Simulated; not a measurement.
# Angle-resolved view of monolayer H-WTe2, part 2 of 3

Wanted: the bands by layer, the work function or ionisation potential, and valence spectra of monolayer H-WTe2. Spin–orbit coupling is left out of the bands unless a step names it.

DFT, LDA, plane-wave PAW, default files, scalar-relativistic.

So far, gap on the k-mesh (eV): step 2 (the crystal that the slab is cut from) 0.948.

### Step 3. Relaxation

System of this step: Te2W. The cell holds 3 atoms: 2 Te and 1 W. Cell: a = 3.563 Å, b = 3.563 Å, c = 18.590 Å, α = 90.0°, β = 90.0°, γ = 120.0°. It derives from Te2W. How the cell was made: sheets cut from a layered crystal; 1 sheet. Regions: L1, 1 atom (1 Te); L2, 1 atom (1 W); L3, 1 atom (1 Te). Vacuum lies along c.

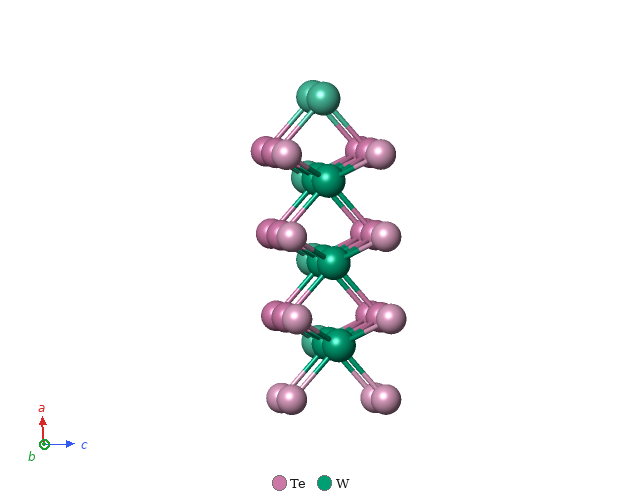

The cell of this step (tellurium pink, tungsten teal). 3×2×1 cells are drawn. Some periodic images of atoms are drawn too.

Levels and vacuum steps follow bond lengths, so the atoms are relaxed first. A dispersion term is on. Its parameters are those fitted for PBE, a rough choice beside LDA, which binds strongly by itself.

input.yaml

```yaml
crystal:
  lattice:
    - [3.562525516, 0.0, 0.0]
    - [-1.781262758, 3.085237598, 0.0]
    - [0.0, 0.0, 18.5904768479]
  atoms:
    - { symbol: Te, position: [0.666666667, 0.333333333, 0.596567637] }
    - { symbol: W, position: [0.333333333, 0.666666667, 0.500033039] }
    - { symbol: Te, position: [0.666666667, 0.333333333, 0.403432363] }
kpoints:
  mp_grid: { grid: [6, 6, 1] }
scf:
  occupations: { method: fermi_dirac, width: 0.02 }
  n_extra_bands: 8
hamiltonian:
  xc: lda
  pseudopotentials: { kind: paw }
  dispersion: d3bj
output:
  forces: true
  write_potential: true
  volumetric_format: []
relax:
  f_tol: 0.03
  max_steps: 45
```

On the command line:

```sh
dft run input.yaml --threads 2 --pin off --max-ram 4096MiB --backend cpu --events-out ev --progress --plain --runs-dir out
```

Numbers of over 12 decimals in the logs are rounded to 6 here.

The log of the run:

```text
Warning: the engine holds no damping parameters fitted to this dispersion correction and functional, so the run takes those fitted to pbe (hamiltonian.dispersion, under Limitations)
[...]
Crystal: 3 atoms, lattice volume = 204.332 Å³
Basis set: ecut = 420 eV, 3957 PW (Γ)
Bands: 31, of which v1, the nominal top of the filled ones, is band 23 counted from 1 (22 counted from 0)
Symmetry: 6 space group operations
[...]
k-points: 7 of 36 (time reversal used)
[...]
SCF iter   1: F=—  HF=-23785.453320 eV  |F-HF|=—  |Δ(HF+E_count)|=         —  Δρ=4.16e-3  dr2=2.62e-2  ethr=1.77e-3  ⟨swp⟩=9.7  Hψ=1125  notcnv=0
[...]
SCF iter   6: F=-23785.449903 eV  HF=-23785.449911 eV  |F-HF|=7.74e-6  |Δ(HF+E_count)|=   5.15e-6  Δρ=2.29e-5  dr2=9.30e-6  ethr=2.58e-8  ⟨swp⟩=10.7  Hψ=1638  notcnv=0
SCF 1 converged in 6 iterations: F = -23785.449903 eV  dr2 = 9.30e-6
[...]
relax step   1: F+E_penalty+E_count = -23785.44990306 eV  Δ(F+E_penalty+E_count) = +0.000e0 eV  max|allowed force component| = 5.727e-1 eV/Å  Δτ_max = 0.0000 Å  (6 SCF iters, dr2 threshold 2.25e-5 eV, accepted)
[...]
iter 1 solved again at ethr=3.48e-4 eV; its pass at ethr=3.10e-3 eV (dr2=1.60e-1 eV) is discarded
[...]
SCF iter   7: F=-23785.229553 eV  HF=-23785.229554 eV  |F-HF|=6.87e-7  |Δ(HF+E_count)|=   6.82e-6  Δρ=1.48e-5  dr2=1.28e-6  ethr=4.46e-8  ⟨swp⟩=11.6  Hψ=1676  notcnv=0
SCF 2 converged in 7 iterations: F = -23785.229553 eV  dr2 = 1.28e-6
relax step   2: F+E_penalty+E_count = -23785.22955294 eV  Δ(F+E_penalty+E_count) = +2.204e-1 eV  max|allowed force component| = 2.193e0 eV/Å  Δτ_max = 0.1558 Å  (7 SCF iters, dr2 threshold 2.05e-5 eV, rejected (line search))
SCF iter   1: F=—  HF=-23785.493917 eV  |F-HF|=—  |Δ(HF+E_count)|=         —  Δρ=5.77e-3  dr2=1.08e-1  ethr=2.11e-3  ⟨swp⟩=4.9  Hψ=634  notcnv=0
[...]
SCF iter   9: F=-23785.471433 eV  HF=-23785.471433 eV  |F-HF|=3.28e-9  |Δ(HF+E_count)|=   4.47e-8  Δρ=1.41e-6  dr2=4.57e-9  ethr=2.17e-10  ⟨swp⟩=10.9  Hψ=1406  notcnv=0
SCF 3 converged in 9 iterations: F = -23785.471433 eV  dr2 = 4.57e-9
relax step   3: F+E_penalty+E_count = -23785.47143312 eV  Δ(F+E_penalty+E_count) = -2.153e-2 eV  max|allowed force component| = 4.541e-2 eV/Å  Δτ_max = 0.0350 Å  (9 SCF iters, accepted)
SCF iter   1: F=—  HF=-23785.471603 eV  |F-HF|=—  |Δ(HF+E_count)|=         —  Δρ=1.44e-4  dr2=6.91e-5  ethr=1.51e-6  ⟨swp⟩=2.6  Hψ=419  notcnv=0  defer=23
[...]
SCF iter   5: F=-23785.471563 eV  HF=-23785.471563 eV  |F-HF|=4.11e-10  |Δ(HF+E_count)|=   3.02e-8  Δρ=1.83e-6  dr2=9.33e-9  ethr=2.17e-10  ⟨swp⟩=10.3  Hψ=1394  notcnv=0
SCF 4 converged in 5 iterations: F = -23785.471563 eV  dr2 = 9.33e-9
relax step   4: F+E_penalty+E_count = -23785.47156326 eV  Δ(F+E_penalty+E_count) = -1.301e-4 eV  max|allowed force component| = 2.949e-3 eV/Å  Δτ_max = 0.0031 Å  (5 SCF iters, accepted)
NSCF: frozen V_eff on 7 k-points
the band table was solved once a step of the walk had ended and its energy, with any forces and stress, was formed, with the checks that follow a solve (1292 applications of the Hamiltonian). They found nothing against the state; the energy, forces and stress were not computed again (output.eigenvalues in the input reference)
WARN: The output density's exchange-correlation potential varies sharply where the density is thin. Do not read a vacuum level from v_tot or v_xc, or from such a field of the output density. On a cell that repeats whose density bears no net charge and no dipole along the vacuum's axis use v_es (v_loc + v_h of the components); under efield.dipole_correction with no amplitude use v_es + v_field, which holds any externa [...]
SCF converged after 5 iterations
Free energy (F): -23785.471563 eV
[...]
Internal energy: -23785.471563 eV  (E = F + TS)
E sigma→0 (E₀):  -23785.471563 eV
Fermi energy:    1.823740 eV
[...]
--- Forces (eV/Å), atoms counted from 1 ---
  atom   1  Te     0.00000000    -0.00000000     0.00268586
  atom   2  W      0.00000000     0.00000000     0.00025831
  atom   3  Te     0.00000000     0.00000000    -0.00295205
  max |Σ_I F_I| component: 7.88e-6 eV/Å
--- Band table (eV; the first three rows and the last of 7) ---
  k-point 0: bands = [... 19 lower, -0.3665, 0.3448, 0.3448, 1.0242, 4.4618, 4.4618, 4.7993, 4.7993, ... 4 higher]
  k-point 1: bands = [... 19 lower, -0.3181, -0.1468, 0.4369, 0.8636, 3.4723, 3.7354, 4.1347, 4.8854, ... 4 higher]
  k-point 2: bands = [... 19 lower, -0.8888, -0.0816, 0.2673, 0.3816, 3.1006, 3.2757, 4.3040, 5.3766, ... 4 higher]
  k-point 6: bands = [... 19 lower, -1.8180, -1.7002, -0.3537, 1.3538, 2.2937, 3.6587, 4.2684, 5.8495, ... 4 higher]
--- Relaxed structure (4 steps of the walk, 3 accepted, 0 SCFs on fresh bases) ---
  F+E_penalty+E_count = -23785.47156326 eV   max|allowed force component| = 2.949e-3 eV/Å
  atoms:
    - { symbol: Te, position: [0.666667, 0.333333, 0.594544] }
    - { symbol: W, position: [0.333333, 0.666667, 0.500011] }
    - { symbol: Te, position: [0.666667, 0.333333, 0.405479] }
```

Run time: 6.6 s. Hardware: 2 threads of Arm Neoverse V2, shared host; peak memory 0.38 GiB.

The steps of the relaxation:

| step | energy less that of the first step (eV) | largest force component (eV/Å) |
| --- | --- | --- |
| 1 | 0.0000 | 0.5727 |
| 2 | 0.2203 | 2.1926 |
| 3 | -0.0215 | 0.0454 |
| 4 | -0.0217 | 0.0029 |

Relaxation step 2 was tried and not accepted.

Forces are held to the 6 operations that the run works with; a distortion that breaks them can't arise in this run.

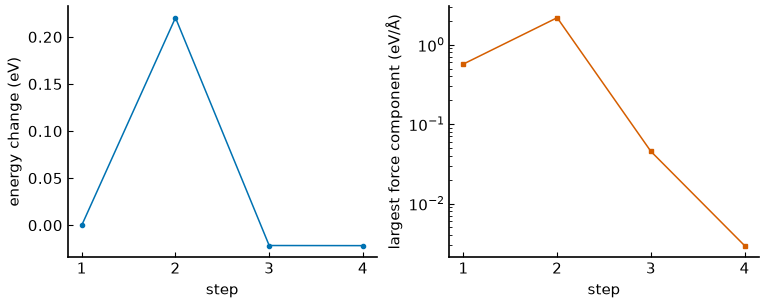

Energy and largest force along the relaxation.

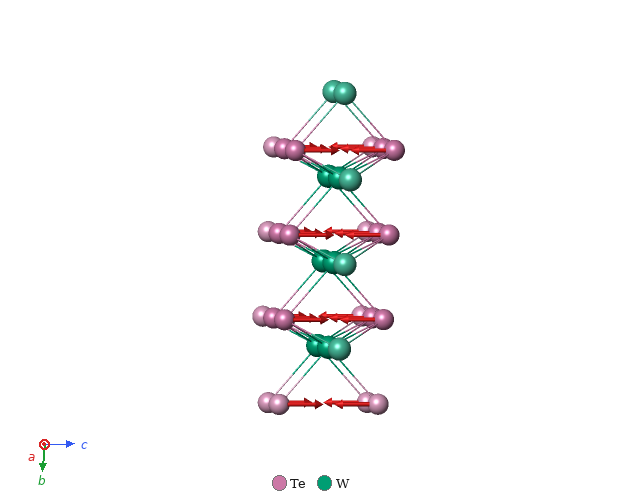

Displacements in the relaxation, exaggerated; the longest in the cell stands for 0.04 Å. 2×3×1 cells are drawn. Some periodic images of atoms are drawn too.

The atoms that moved most (Å):

```
atom     dx     dy      dz  length
 Te3  0.000  0.000   0.038   0.038
 Te1  0.000  0.000  -0.038   0.038
```

Final coordinates:

```xyz
3
Lattice="3.5625 0.0000 0.0000 -1.7813 3.0852 0.0000 0.0000 0.0000 18.5905" Properties=species:S:1:pos:R:3
Te    1.7813    1.0284   11.0529
W     0.0000    2.0568    9.2954
Te    1.7813    1.0284    7.5380
```

A gap read on the k-mesh alone can miss the band edges.

This step gave:

| Quantity | Value |
| --- | --- |
| free energy | -23785.4716 eV |
| Fermi energy | 1.824 eV |
| symmetry operations | 6 |
| gap on the k-mesh | 0.9399 eV |
| ionisation potential, upper face | 5.080 eV |
| upper vacuum level less the lowest empty level (Kohn–Sham affinity) | 4.140 eV |
| ionisation potential, lower face | 5.080 eV |

The relaxation ends 7.2 meV an atom lower, with a largest force component of 0.0029 eV/Å.

(Part 2 of 3 ends here.)

[Logs are printed without paths, hosts, clocks, repeated set-up lines and the standing remarks that a program may print on its own settings, such as how far it seeks lower states.]

[Hosts, paths, dates, database ids (printed as entryN), source tags and the programs' standing remarks are cut or masked in the printed files.]

[Maps of the electrostatic potential energy from the program leave out the sawtooth potential of an applied field or a dipole correction, so their vacuum need not be flat; work functions include it.]
